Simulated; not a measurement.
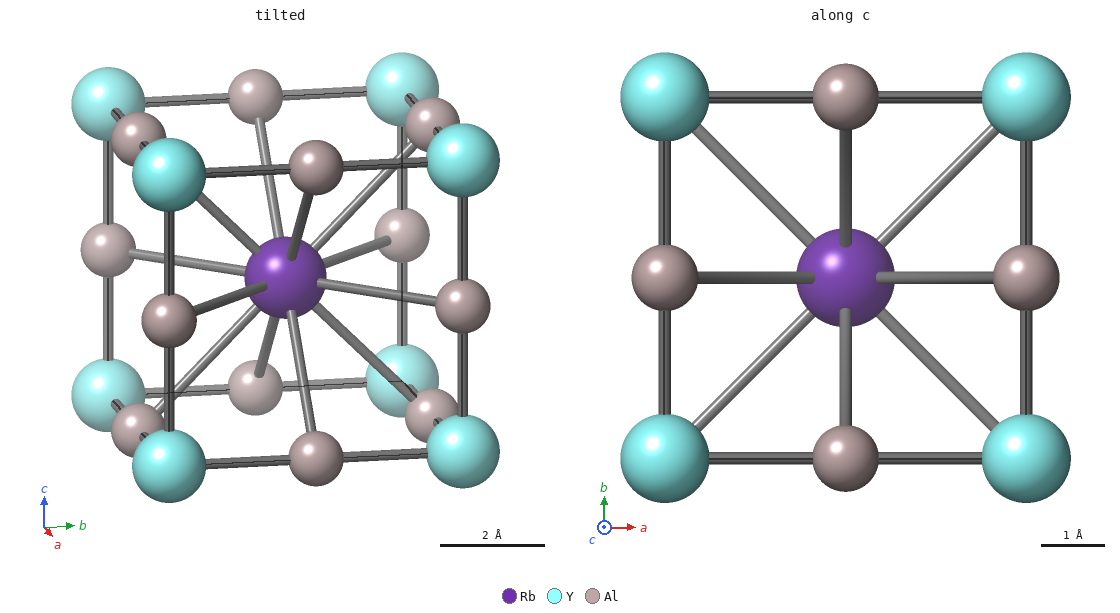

Crystal structure, ball-and-stick style, seen slightly off an axis and along the c axis. The edges of the conventional unit cell are marked. Cell: a = 5.79 Å, b = 5.79 Å, c = 5.79 Å, α = 90.00°, β = 90.00°, γ = 90.00°.

It goes back to a structure type filled with these elements by a generator (whether the compound takes this form wasn't checked). Earlier steps of the study, as a rule a relaxation of our own, may have changed the cell and positions, so they can lie some per cent off the listed ones. An electronic-structure calculation with the program was run on it.

Question: What structure is drawn here?

Answer: It has the composition RbYAl$_{3}$. Space group Pm-3m (No. 221), lattice primitive cubic. Cell content 1 Rb, 1 Y, 3 Al; Z = 1. Rb is coordinated by twelve Al in a cuboctahedral arrangement at about 4.1 Å. About every Y there are six Al in an octahedral arrangement at about 2.9 Å. The coordination shell of Al holds four Rb and two Y in a distorted octahedral arrangement (about 4.1 Å to Rb, 2.9 Å to Y). The bonds build a three-dimensional framework.

Theory: DFT PBE, scalar-relativistic, plane waves, PAW. Numerical settings: plane waves up to 420 eV, k-point mesh 8×8×8, Gaussian smearing of 0.1 eV, no spin polarisation.

Question: What is the band gap, if any?

Answer: A metal: bands cross the Fermi level.

Question: List the Bader charges.

Answer: Rb +0.74 e; Y +0.85 e; Al -0.53 e.

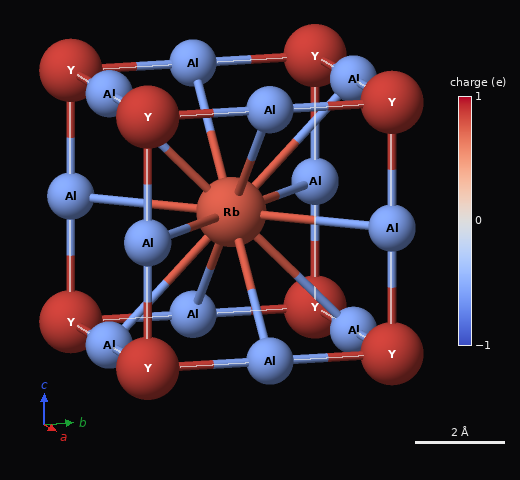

The atoms coloured by those charges. The run's cell of 5 atoms is drawn.

Question: Has the structure come to rest?

Answer: Yes. All forces vanish to within 0.01 eV/Å. The pressure is 0.0 GPa, close to zero.

Timing: the PBE single point behind this (5 atoms in its input) took 43 s on one thread of Intel Xeon 6975P-C (Granite Rapids), with a peak memory of 0.57 GiB. The command was `dft run input.yaml --threads 1 --pin off --max-ram 2560MiB --backend cpu --events-out ev --progress --plain --runs-dir out`. The host was shared, and the program was a development build.
